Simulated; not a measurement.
# Relaxation around a Ga interstitial in Ga₂O₃

A Ga interstitial in Ga₂O₃, a crystal with space group C2/m: charge state +3, in a supercell of 121 atoms. The atoms were relaxed with r²SCAN.

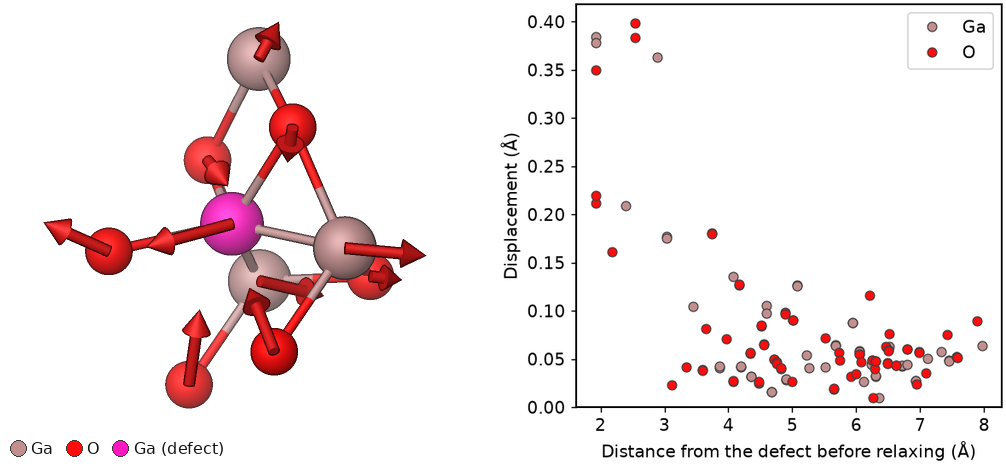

Left: the surroundings of the defect before relaxing, with arrows 3 times as long as the displacements. Right: how far each other atom moves.

The nearest neighbours of the Ga atom are two Ga and three O. Some of them move toward it and others away: Ga from 1.92 Å to 2.50 Å; O from 1.92–1.93 Å to 1.77–1.93 Å. Two O from farther out come as near as that, 2.07–2.09 Å away. Ga itself leaves the site's centre by 0.46 Å. The largest displacement of another atom is 0.40 Å; beyond 4.6 Å, half the shortest distance between a defect and its periodic image, no atom moves by more than 0.13 Å.

The run (relaxation of atoms, r2SCAN, Ga49O72, 121 atoms, charge +3, k-mesh 1×1×1, cutoff 500 eV) took 17 s on 1 × NVIDIA H100 80GB HBM3 with 5 threads of AMD EPYC 7R13 (Zen 3), shared host.
